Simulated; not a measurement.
# CrTe: single-point calculation (part 1 of 2)

CrTe (P6₃/mmc, 4 atoms in the cell), computed with DFT HSE06, scalar-relativistic, plane waves, PAW, spin-polarised (unnamed code).

The structure derives from an entry of the Crystallography Open Database. Figures and captions count atoms from 1; the log counts them from 0 in places.

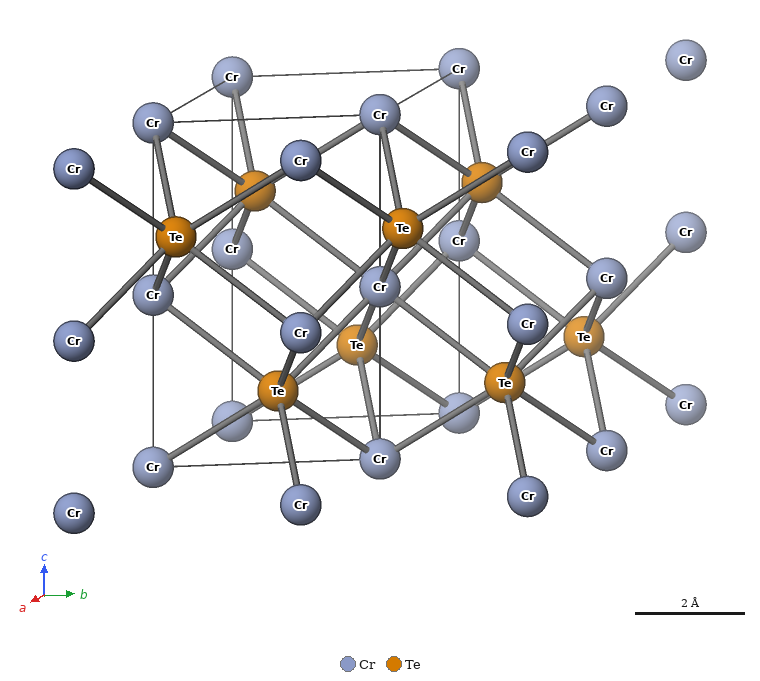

Fig. 1: The structure (ball-and-stick view of the cell of the calculation, repeated 2 × 2 × 1, seen slightly off an axis). Near neighbours in the crystal (not all of them lie inside the picture): Cr has 6 Te at 2.93 Å; Te has 6 Cr at 2.93 Å.

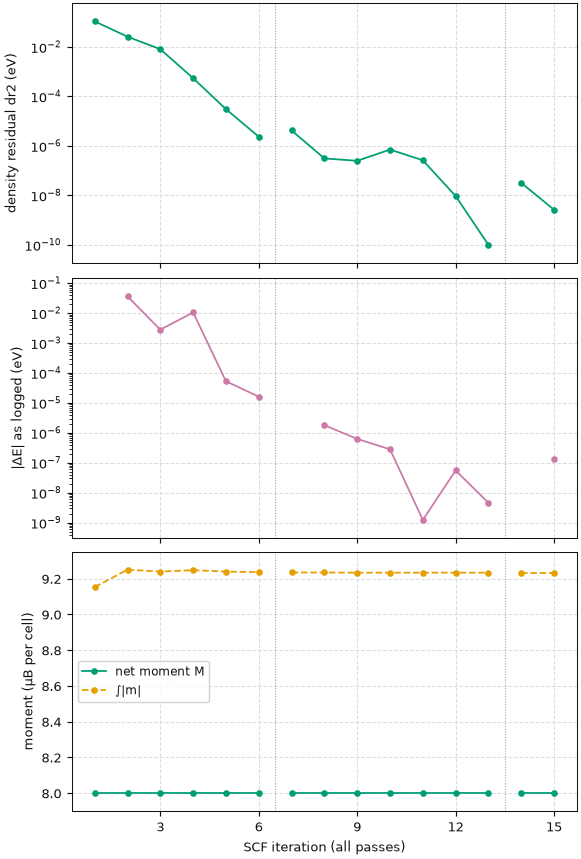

Fig. 2: Convergence of the self-consistent field: density residual dr2, size of the energy change and magnetic moment against the SCF iteration. Each stretch between dotted lines is one SCF of the hybrid functional between two exact rebuilds of the exchange operator by the outer loop. Early passes are stopped at a loose threshold. The passes take 6, 7 and 2 iterations. The net moment stays at 8.0 μB per cell.

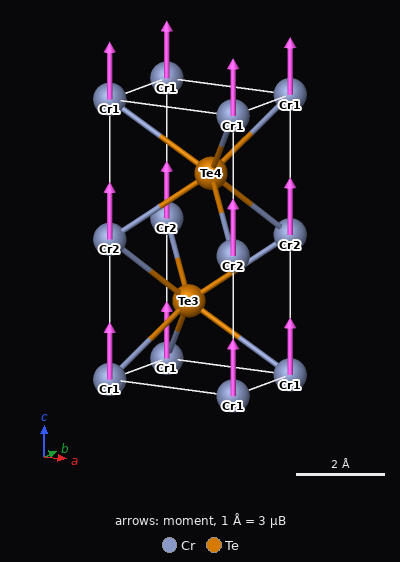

Fig. 3: Magnetic moments of the sites as pink arrows (ball-and-stick view of the cell of the calculation, seen slightly off an axis; atoms are numbered from 1 in the order of the input); small moments hardly show. The run is collinear, so the axis drawn is arbitrary. Site moments: Cr1, Cr2 (3.99 μB); Te3, Te4 (−0.24 μB). They are counted near the atoms and needn't add up to the moment of the cell.

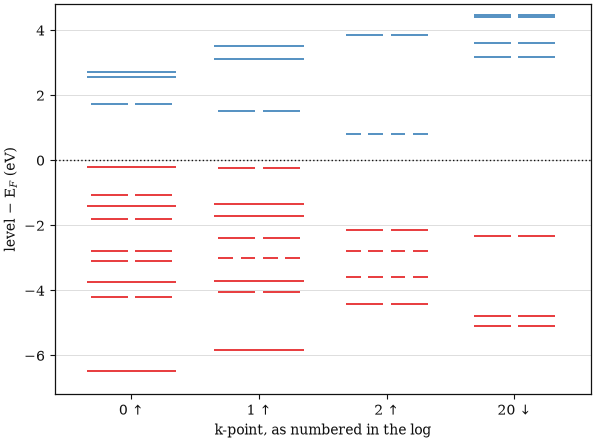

Fig. 4: Kohn–Sham levels near the Fermi level (dotted) at the few k-points that the log prints; levels within 0.02 eV of each other stand side by side. The system is metallic on the full mesh.

The input that produced these results follows, with the program's output.

Input file:
```yaml
crystal:
  lattice:
    - [4.2348558551, 0.0, 0.0]
    - [-2.1174279275, 3.6674927519, 0.0]
    - [0.0, 0.0, 6.4818115621]
  atoms:
    - { symbol: Cr, position: [0.0, 0.0, 0.0], spin: 4.47 }
    - { symbol: Cr, position: [0.0, 0.0, 0.5], spin: 4.47 }
    - { symbol: Te, position: [0.3333333333, 0.6666666667, 0.25] }
    - { symbol: Te, position: [0.6666666667, 0.3333333333, 0.75] }
basis:
  ecutwfc: 420
  ecutrho_ratio: 4
kpoints:
  mp_grid: { grid: [6, 6, 4] }
hamiltonian:
  xc: hse06
scf:
  occupations: { method: gaussian, width: 0.05 }
output:
  forces: true
  stress: true
  eigenvalues: true
  populations: true
magnetization:
  spin_polarized: true
checkpoint:
  read: start.run
  write: ck
  compress: false
  write_wavefunctions: false
  write_every: 100000
```

Launch command:
```bash
dft run input.yaml --threads 4 --pin off --max-ram 10240MiB --backend cpu --events-out ev --progress --plain --runs-dir out
```

The program's output:
```
Warning: output.stress: scf.convergence.dr2_threshold = 1e-7 eV (the SCF's general default) is looser than the 4e-10 eV advised for a printed stress (1e-10 eV for each atom of the cell: 4). What an SCF threshold leaves in a stress goes as its square root, and in the free energy as the threshold itself, and one threshold admits the most on a small cell: of the crystals measured, under no hybrid functional and no lock of the moments, on runs that ended without the residual-converged pass, on stresses that held no estimate of that error, the worst erred by over 100 MPa in a component at 1e-7 eV an atom and by under 5 at 1e-10. Set scf.convergence.dr2_threshold to 4e-10 eV or tighter. The threshold is an SCF's pass mark: one that does not reach it within its budget of iterations ends unconverged, or closes short of it on a stop that the run arms, and scf.convergence.dr2_threshold's page says what that costs each kind of run
Warning: output.stress: scf.exx.energy_threshold = 1e-6 eV is looser than the 4e-8 eV advised for a stress under a hybrid functional (1e-8 eV for each atom of the cell: 4). Every SCF of the exchange loop can meet its threshold on dr2 while the loop round them stops early: no threshold on dr2 bounds what that leaves in the stress. Set scf.exx.energy_threshold to 4e-8 eV or tighter. The threshold is the loop's pass mark: a loop that does not reach it within its budget of cycles ends unconverged, and scf.exx.energy_threshold's page has the law
Warning: checkpoint.read: spin seed differs: saved 8d20e54b5f39…, current 0a7231ca4ef2…; the loaded state replaces the seed-built initial guess (but the starting_ns of a DFT+U solve that opens without the state's occupation matrices), so the run may converge into the producing seed's basin, or, where the symmetry group that follows from this deck's starting moments and starting_ns does not hold the saved magnetisation, lose that magnetisation at its first build. Where atoms have moved since the state was saved, this difference can also decide whether moments are moved with them. A self-consistent run of this deck without the state starts from its starting moments and, under a DFT+U term, its starting_ns
Warning: checkpoint.read: hamiltonian.xc differs: saved pbe, current hse06; the SCF iterates under this deck's functional from the saved state
Warning: checkpoint.read: the saved state's DFT+U term is not this run's: `term`: saved present, current none. As far as this difference goes, the run starts from the state without its orbitals and occupation matrices. It converges under its own deck, and can end on the saved state's solution where another lies lower in energy: compare its result with that of a run that reads no state
Engine: dft, x86_64-unknown-linux-gnu
Pseudopotentials: kind: paw
Pseudopotential: Cr, paw, valence charge 14, recommended cutoff 420 eV (normal), Cr.paw
Pseudopotential: Te, paw, valence charge 16, recommended cutoff 420 eV (normal), Te.paw
Functional definition: HSE06
  parameter a = 0.25
  parameter omega = 0.11/bohr
  exchange = pbe_x - a*pbe_x_sr(omega) + a*exact_x_sr(omega)
  correlation = pbe_c
Crystal: 4 atoms, lattice volume = 100.671 Å³
Basis set: ecut = 420 eV, 1959 PW (Γ), exchange–correlation on 60×60×90 points (8 copies of the dense FFT grid, shifted against one another)
Bands: 42, of which v1, the nominal top of the filled ones, is band 30 counted from 1 (29 counted from 0)
Symmetry: 24 space group operations
Space group: P63/mmc (ITA 194), of the structure as read, at distance tolerance 4.7e-5 Å
Magnetic group: BNS 194.263 (UNI 1493), of the structure as read, at distance tolerance 4.7e-5 Å
k-points: 21 of 144
Non-local potential: Cr, projectors of the file, l = 0: 3, l = 1: 2, l = 2: 3, l = 3: 1
Non-local potential: Te, projectors of the file, l = 0: 2, l = 1: 2, l = 2: 2, l = 3: 2
PAW form: soft (Blöchl's): semilocal exchange-correlation on the pseudo side does not see the compensation charge
PAW frozen core: Cr, regenerated for the run's functional, and the local potential with it (the file was generated under x = pbe(κ = 0.804, μ = 0.2195149727645171), c = pbe(β = 0.06672455060314922))
PAW frozen core: Te, regenerated for the run's functional, and the local potential with it (the file was generated under x = pbe(κ = 0.804, μ = 0.2195149727645171), c = pbe(β = 0.06672455060314922))
PAW one-centre angular grid: Cr, 590 points (default); XC on 64 Gauss nodes
PAW one-centre angular grid: Te, 590 points (default); XC on 64 Gauss nodes
Initial density: read from a saved state, or passed on in memory by an earlier SCF of this step, an earlier step, the calling program or the single point that the run made first
Starting moments: Σ|m| = 8.94 μB on 2 of 4 sites; this step starts from the density that it was given
Initial wavefunctions: pseudopotential atomic-orbital guess
Functional: x = pbe(κ = 0.804, μ = 0.2195149727645171) + 0.25 (exact − pbe) at short range (hse, ω = 0.20786987370883472 Å⁻¹), c = pbe(β = 0.06672455060314922); HSE06 as pw.x's `hse` composes it (authors' and Libxc's form: `xc: wpbeh`)
Exchange kernel: α = 0.2500, screened, ω = 0.2079 Å⁻¹, Wigner–Seitz truncation, v(0) = 1046.8539 eV·Å³, q-mesh 6×6×4, nearest image of the exchange supercell L = 25.41 Å, pair-density grid 20×20×30, without the augmentation charges, whose exchange is taken in its separable form by FFT convolution over the k-point mesh (sized by the pseudopotential files, 25×25×45 at the most), smooth part of the exact exchange by density-matrix convolution
Frozen-core exchange: fock
iter 1 solved again at ethr=1.94e-4 eV; its pass at ethr=1.00e-1 eV (dr2=1.16e-1 eV) is discarded
```

Run time: the HSE06 single point behind this (4 atoms in its input) took 2.6 min of wall time on 4 threads of Intel Xeon at 2.7 GHz, with a peak memory of 3.1 GiB. The host was shared, and the unnamed code was a development build.
